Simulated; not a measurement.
**Run report: GeHOF3, molecular dynamics (part 1 of 2)**

GeHOF3, SMILES [OH][Ge]([F])([F])[F], computed with RKS revPBE-d4/6-31G*.

The geometry comes from this level: PBE0-D4/def2-TZVP. Figures and captions count atoms from 1; the log counts them from 0 in places.

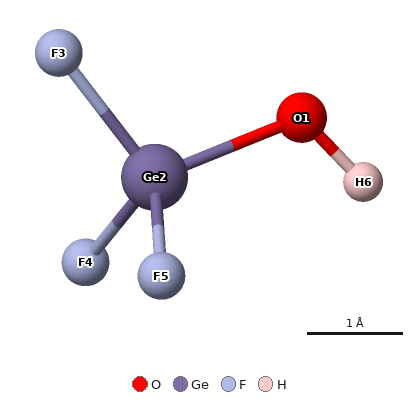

*The input geometry (ball-and-stick view, seen at a tilt; atoms are numbered from 1 in the order of the input). Sticks mark near contacts.*

Bond lengths as drawn: F–Ge 1.69 to 1.70 Å, Ge–O 1.73 Å and H–O 0.96 Å.

Input file
```yaml
crystal:
  periodic: [false, false, false]
  atoms:
    - {symbol: O, position_ang: [-0.822458, 0.301640, 1.076858]}
    - {symbol: Ge, position_ang: [0.315332, -0.140687, -0.146342]}
    - {symbol: F, position_ang: [1.692822, -0.764375, 0.618418]}
    - {symbol: F, position_ang: [-0.291644, -1.322127, -1.212691]}
    - {symbol: F, position_ang: [0.784047, 1.179858, -1.114961]}
    - {symbol: H, position_ang: [-1.636000, 0.681792, 0.732518]}
basis:
  gaussian: {orbitals: "6-31G*"}
hamiltonian: {xc: {name: revPBE}, dispersion: d4}
md: {timestep: 1 fs, n_steps: 30, ensemble: nvt_nose_hoover, temperature: 700, initial_velocities: maxwell_boltzmann, seed: 921}
```

Machine: 4 threads of Arm Neoverse V1, 23 GiB of memory available, shared host.

Launch command:
```bash
dft run in.yaml --threads 4 --pin off --events-out ev --progress --plain --max-ram 10444MiB
```

Log
```
Functional definition: revPBE
  name "revPBE"
  cite "Zhang & Yang, Phys. Rev. Lett. 80, 890 (1998) doi:10.1103/PhysRevLett.80.890"
  cite "Perdew, Burke & Ernzerhof, Phys. Rev. Lett. 77, 3865 (1996) doi:10.1103/PhysRevLett.77.3865"
  parameter kappa = 1.245
  parameter beta = 0.06672455060314922
  exchange = pbe_x(kappa = kappa, mu = beta*pi^2/3)
  correlation = pbe_c(beta = beta)
922 factors; their error is unknown
mean field evaluation 1: about -66711.3292 eV, gradient 7.4e1 eV
mean field evaluation 2: about -66682.2519 eV, gradient 1.5e2 eV
mean field evaluation 4: about -66719.4717 eV, gradient 1.0e1 eV
mean field evaluation 8: about -66719.6348 eV, gradient 2.0e-1 eV
mean field evaluation 16: about -66719.5977 eV, gradient 1.2e-4 eV
mean field -66719.59770919 eV, -2451.8999916450 hartree, gradient 2.9e-6 eV, S^2 0.000000; 0 other end points of the search recorded, 0 dependent functions left out
the calculation of the forces begins
reference -66719.59776218 eV, -2451.8999935926 hartree; 34, 34 occupied and 63, 63 virtual orbitals, 922 factors
md step     0: t =     0.00 fs  T =   700.0 K  F+E_penalty+E_count = -66719.91933781 eV  E_kin = 0.361928 eV  conserved = -66719.55740981 eV  (27 SCF iters)
these checks for a lower state are left out or cut short: starts, cluster_reference, orbital_swaps, neighbouring_geometries, increment
922 factors; their error is unknown
mean field -66719.62284264 eV, -2451.9009152822 hartree, gradient 6.8e-5 eV, S^2 0.000000; 0 other end points of the search recorded, 0 dependent functions left out
the calculation of the forces begins
reference -66719.62289564 eV, -2451.9009172301 hartree; 34, 34 occupied and 63, 63 virtual orbitals, 922 factors
md step     1: t =     1.00 fs  T =   745.8 K  F+E_penalty+E_count = -66719.94313213 eV  E_kin = 0.385628 eV  conserved = -66719.55750395 eV  (24 SCF iters, 3 dispersion substeps)
[... from here on the SCF iterations and repeated set-up lines of each step are left out, up to the last step ...]
md step     2: t =     2.00 fs  T =   791.4 K  F+E_penalty+E_count = -66719.96746222 eV  E_kin = 0.409203 eV  conserved = -66719.55825250 eV  (26 SCF iters, 3 dispersion substeps)
md step     3: t =     3.00 fs  T =   819.2 K  F+E_penalty+E_count = -66719.98196080 eV  E_kin = 0.423534 eV  conserved = -66719.55840376 eV  (26 SCF iters, 3 dispersion substeps)
md step     4: t =     4.00 fs  T =   824.6 K  F+E_penalty+E_count = -66719.98428966 eV  E_kin = 0.426348 eV  conserved = -66719.55788720 eV  (26 SCF iters, 3 dispersion substeps)
md step     5: t =     5.00 fs  T =   820.4 K  F+E_penalty+E_count = -66719.98184875 eV  E_kin = 0.424189 eV  conserved = -66719.55755878 eV  (26 SCF iters, 3 dispersion substeps)
md step     6: t =     6.00 fs  T =   815.2 K  F+E_penalty+E_count = -66719.97949186 eV  E_kin = 0.421492 eV  conserved = -66719.55783824 eV  (25 SCF iters, 3 dispersion substeps)
md step     7: t =     7.00 fs  T =   801.6 K  F+E_penalty+E_count = -66719.97300920 eV  E_kin = 0.414478 eV  conserved = -66719.55829602 eV  (27 SCF iters, 3 dispersion substeps)
md step     8: t =     8.00 fs  T =   768.2 K  F+E_penalty+E_count = -66719.95564156 eV  E_kin = 0.397184 eV  conserved = -66719.55814016 eV  (27 SCF iters, 3 dispersion substeps)
md step     9: t =     9.00 fs  T =   718.8 K  F+E_penalty+E_count = -66719.92950871 eV  E_kin = 0.371661 eV  conserved = -66719.55744441 eV  (27 SCF iters, 3 dispersion substeps)
md step    10: t =    10.00 fs  T =   669.8 K  F+E_penalty+E_count = -66719.90409967 eV  E_kin = 0.346295 eV  conserved = -66719.55731904 eV  (27 SCF iters, 3 dispersion substeps)
md step    11: t =    11.00 fs  T =   624.5 K  F+E_penalty+E_count = -66719.88129369 eV  E_kin = 0.322906 eV  conserved = -66719.55782744 eV  (28 SCF iters, 3 dispersion substeps)
md step    12: t =    12.00 fs  T =   572.3 K  F+E_penalty+E_count = -66719.85442388 eV  E_kin = 0.295911 eV  conserved = -66719.55789180 eV  (28 SCF iters, 3 dispersion substeps)
md step    13: t =    13.00 fs  T =   511.9 K  F+E_penalty+E_count = -66719.82272081 eV  E_kin = 0.264691 eV  conserved = -66719.55736243 eV  (27 SCF iters, 3 dispersion substeps)
md step    14: t =    14.00 fs  T =   457.0 K  F+E_penalty+E_count = -66719.79396207 eV  E_kin = 0.236299 eV  conserved = -66719.55696820 eV  (27 SCF iters, 3 dispersion substeps)
md step    15: t =    15.00 fs  T =   418.2 K  F+E_penalty+E_count = -66719.77407814 eV  E_kin = 0.216224 eV  conserved = -66719.55714972 eV  (28 SCF iters, 3 dispersion substeps)
md step    16: t =    16.00 fs  T =   390.9 K  F+E_penalty+E_count = -66719.76040369 eV  E_kin = 0.202105 eV  conserved = -66719.55760236 eV  (27 SCF iters, 3 dispersion substeps)
md step    17: t =    17.00 fs  T =   363.8 K  F+E_penalty+E_count = -66719.74636352 eV  E_kin = 0.188107 eV  conserved = -66719.55758520 eV  (28 SCF iters, 3 dispersion substeps)
md step    18: t =    18.00 fs  T =   337.7 K  F+E_penalty+E_count = -66719.73225324 eV  E_kin = 0.174628 eV  conserved = -66719.55699484 eV  (27 SCF iters, 3 dispersion substeps)
md step    19: t =    19.00 fs  T =   326.3 K  F+E_penalty+E_count = -66719.72612971 eV  E_kin = 0.168711 eV  conserved = -66719.55684400 eV  (27 SCF iters, 3 dispersion substeps)
md step    20: t =    20.00 fs  T =   332.7 K  F+E_penalty+E_count = -66719.72997048 eV  E_kin = 0.172027 eV  conserved = -66719.55744286 eV  (29 SCF iters, 3 dispersion substeps)
md step    21: t =    21.00 fs  T =   343.3 K  F+E_penalty+E_count = -66719.73567257 eV  E_kin = 0.177521 eV  conserved = -66719.55774594 eV  (27 SCF iters, 3 dispersion substeps)
md step    22: t =    22.00 fs  T =   350.8 K  F+E_penalty+E_count = -66719.73905124 eV  E_kin = 0.181389 eV  conserved = -66719.55737194 eV  (27 SCF iters, 3 dispersion substeps)
md step    23: t =    23.00 fs  T =   364.5 K  F+E_penalty+E_count = -66719.74558637 eV  E_kin = 0.188440 eV  conserved = -66719.55699376 eV  (27 SCF iters, 3 dispersion substeps)
md step    24: t =    24.00 fs  T =   394.1 K  F+E_penalty+E_count = -66719.76093811 eV  E_kin = 0.203776 eV  conserved = -66719.55717470 eV  (28 SCF iters, 3 dispersion substeps)
md step    25: t =    25.00 fs  T =   434.8 K  F+E_penalty+E_count = -66719.78235171 eV  E_kin = 0.224824 eV  conserved = -66719.55774063 eV  (28 SCF iters, 3 dispersion substeps)
md step    26: t =    26.00 fs  T =   471.6 K  F+E_penalty+E_count = -66719.80134594 eV  E_kin = 0.243857 eV  conserved = -66719.55793826 eV  (27 SCF iters, 3 dispersion substeps)
md step    27: t =    27.00 fs  T =   499.2 K  F+E_penalty+E_count = -66719.81484967 eV  E_kin = 0.258121 eV  conserved = -66719.55744801 eV  (27 SCF iters, 3 dispersion substeps)
md step    28: t =    28.00 fs  T =   528.1 K  F+E_penalty+E_count = -66719.82925684 eV  E_kin = 0.273068 eV  conserved = -66719.55721076 eV  (27 SCF iters, 3 dispersion substeps)
md step    29: t =    29.00 fs  T =   563.0 K  F+E_penalty+E_count = -66719.84752567 eV  E_kin = 0.291070 eV  conserved = -66719.55781332 eV  (26 SCF iters, 3 dispersion substeps)
these checks for a lower state are left out or cut short: starts, cluster_reference, orbital_swaps, neighbouring_geometries, increment
922 factors; their error is unknown
mean field -66719.55163731 eV, -2451.8982985349 hartree, gradient 6.2e-5 eV, S^2 0.000000; 0 other end points of the search recorded, 0 dependent functions left out
the calculation of the forces begins
reference -66719.55168973 eV, -2451.8983004611 hartree; 34, 34 occupied and 63, 63 virtual orbitals, 922 factors
922 factors; their error is unknown
mean field evaluation 192: about -66718.4690 eV, gradient 2.4e1 eV
mean field -66719.55163731 eV, -2451.8982985349 hartree, gradient 6.2e-5 eV, S^2 0.000000; 1 other end points of the search recorded, 0 dependent functions left out
the calculation of the forces begins
reference -66719.55168973 eV, -2451.8983004611 hartree; 34, 34 occupied and 63, 63 virtual orbitals, 922 factors
md step    30: t =    30.00 fs  T =   590.0 K  F+E_penalty+E_count = -66719.86159112 eV  E_kin = 0.305058 eV  conserved = -66719.55825858 eV  (28 SCF iters, 3 dispersion substeps)
```

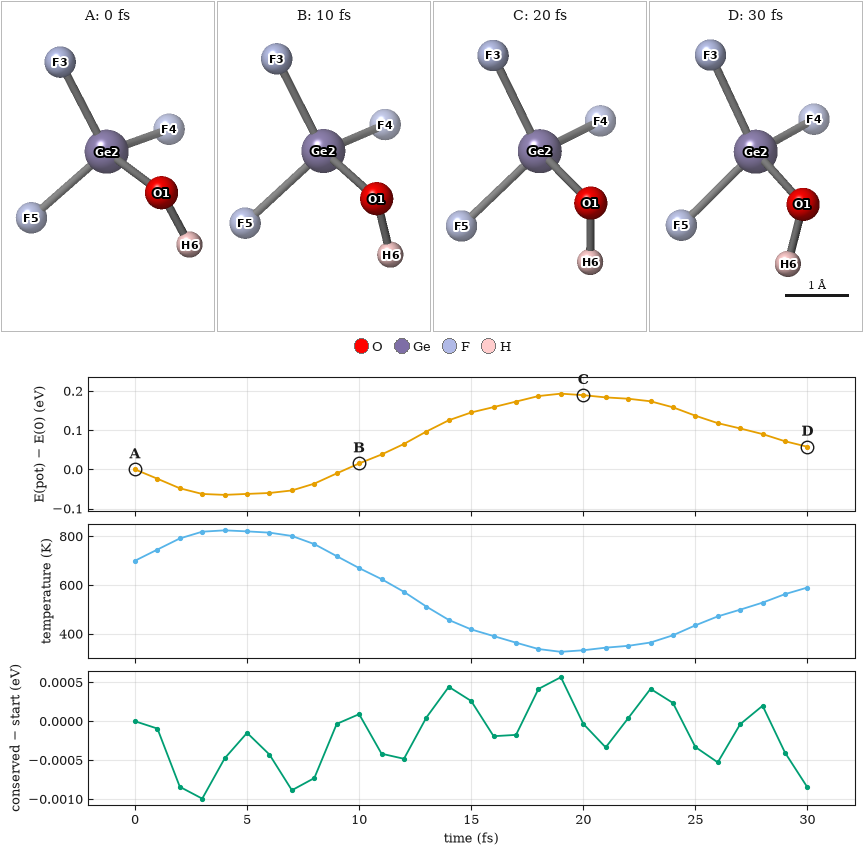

*Frames of the molecular dynamics (ball-and-stick, seen at a tilt) above the curves, on which the letters mark them.*

The trajectory kept here has 31 frames over 30 fs. The temperature starts at 700 K, ranges from 326 to 825 K and averages 419 K over the second half. The potential energy ends 0.058 eV above its first value. The conserved quantity stays within 0.0016 eV. After an unweighted best fit of the last frame on the first, the root-mean-square displacement is 0.29 Å.

```
Total energy: -66719.86164353 eV, -2451.9096910534 hartree
Atom 0 at    -0.846275     0.500511     1.090521 Å, force     0.214937    -0.706162    -0.293789 eV/Å
Atom 1 at     0.297096    -0.155301    -0.144864 Å, force     0.420070    -0.242158     0.300746 eV/Å
Atom 2 at     1.727864    -0.895807     0.574338 Å, force    -0.738565     0.612536    -0.169956 eV/Å
Atom 3 at    -0.154606    -1.445867    -1.251519 Å, force    -0.225961     0.688485     0.461309 eV/Å
Atom 4 at     0.676194     1.286521    -1.050981 Å, force     0.148895    -0.226029    -0.165723 eV/Å
Atom 5 at    -1.154486     1.377337     0.765891 Å, force     0.180624    -0.126672    -0.132586 eV/Å
Dipole moment:    -0.286013     0.325733     0.033928 e Å
```

Trajectory as extended XYZ (Å, eV, eV/Å), 31 frames, from step=0 to step=30
```
6
Properties=species:S:1:pos:R:3:forces:R:3 step=0 time_fs=0.0 energy=-66719.91934 temperature=700.0
O    -0.8225    0.3016    1.0769   -0.0519  -0.0453   1.3160
Ge    0.3153   -0.1407   -0.1463   -0.0835   0.0441  -0.1351
F     1.6928   -0.7644    0.6184    0.8616  -0.3915   0.5135
F    -0.2916   -1.3221   -1.2127   -0.3873  -0.7617  -0.6699
F     0.7840    1.1799   -1.1150    0.3040   0.8462  -0.6062
H    -1.6360    0.6818    0.7325   -0.6430   0.3082  -0.4184
6
Properties=species:S:1:pos:R:3:forces:R:3 step=1 time_fs=1.0 energy=-66719.94313 temperature=745.8
O    -0.8260    0.3114    1.0818    0.0815  -0.1379   1.1338
Ge    0.3151   -0.1425   -0.1455   -0.1671   0.2292  -0.2318
F     1.6937   -0.7692    0.6160    0.8355  -0.3750   0.5062
F    -0.2869   -1.3292   -1.2163   -0.3403  -0.6346  -0.5583
F     0.7820    1.1893   -1.1160    0.2189   0.5960  -0.4361
H    -1.6275    0.7076    0.7261   -0.6285   0.3223  -0.4139
6
Properties=species:S:1:pos:R:3:forces:R:3 step=2 time_fs=2.0 energy=-66719.96746 temperature=791.4
O    -0.8295    0.3210    1.0874   -0.1465  -0.0433   0.7951
Ge    0.3148   -0.1444   -0.1446   -0.2421   0.4000  -0.3268
F     1.6950   -0.7742    0.6139    0.7953  -0.3518   0.4901
F    -0.2823   -1.3367   -1.2203   -0.2902  -0.4999  -0.4411
F     0.7800    1.1991   -1.1174    0.1364   0.3473  -0.2697
H    -1.6250    0.7366    0.7156   -0.2529   0.1478  -0.2476
6
Properties=species:S:1:pos:R:3:forces:R:3 step=3 time_fs=3.0 energy=-66719.98196 temperature=819.2
O    -0.8331    0.3306    1.0935   -0.4948   0.1370   0.3838
Ge    0.3145   -0.1461   -0.1438   -0.3059   0.5526  -0.4129
F     1.6967   -0.7794    0.6120    0.7407  -0.3217   0.4652
F    -0.2778   -1.3443   -1.2244   -0.2386  -0.3602  -0.3201
F     0.7781    1.2090   -1.1188    0.0577   0.1051  -0.1098
H    -1.6250    0.7669    0.7029    0.2409  -0.1128  -0.0062
6
Properties=species:S:1:pos:R:3:forces:R:3 step=4 time_fs=4.0 energy=-66719.98429 temperature=824.6
O    -0.8371    0.3403    1.0998   -0.7199   0.2739   0.0036
Ge    0.3141   -0.1478   -0.1431   -0.3558   0.6840  -0.4828
F     1.6988   -0.7848    0.6103    0.6713  -0.2844   0.4318
F    -0.2735   -1.3522   -1.2287   -0.1872  -0.2175  -0.1968
F     0.7762    1.2190   -1.1203   -0.0167  -0.1269   0.0420
H    -1.6226    0.7962    0.6900    0.6081  -0.3292   0.2022
6
Properties=species:S:1:pos:R:3:forces:R:3 step=5 time_fs=5.0 energy=-66719.98185 temperature=820.4
O    -0.8414    0.3501    1.1061   -0.7015   0.2851  -0.2774
Ge    0.3137   -0.1494   -0.1424   -0.3891   0.7917  -0.5321
F     1.7012   -0.7903    0.6088    0.5875  -0.2400   0.3906
F    -0.2693   -1.3602   -1.2331   -0.1371  -0.0738  -0.0728
F     0.7743    1.2290   -1.1218   -0.0864  -0.3458   0.1841
H    -1.6144    0.8223    0.6791    0.7266  -0.4173   0.3076
6
Properties=species:S:1:pos:R:3:forces:R:3 step=6 time_fs=6.0 energy=-66719.97949 temperature=815.2
O    -0.8462    0.3602    1.1123   -0.4251   0.1400  -0.4280
Ge    0.3133   -0.1509   -0.1418   -0.4040   0.8742  -0.5607
F     1.7039   -0.7960    0.6076    0.4909  -0.1892   0.3426
F    -0.2651   -1.3682   -1.2376   -0.0896   0.0687   0.0498
F     0.7724    1.2387   -1.1232   -0.1510  -0.5492   0.3155
H    -1.5993    0.8444    0.6711    0.5789  -0.3444   0.2807
6
Properties=species:S:1:pos:R:3:forces:R:3 step=7 time_fs=7.0 energy=-66719.97301 temperature=801.6
O    -0.8512    0.3703    1.1181    0.0512  -0.1482  -0.4487
Ge    0.3127   -0.1523   -0.1413   -0.4004   0.9315  -0.5724
F     1.7069   -0.8017    0.6065    0.3839  -0.1331   0.2893
F    -0.2610   -1.3761   -1.2420   -0.0453   0.2077   0.1691
F     0.7703    1.2482   -1.1244   -0.2100  -0.7356   0.4349
H    -1.5786    0.8633    0.6659    0.2205  -0.1224   0.1277
```
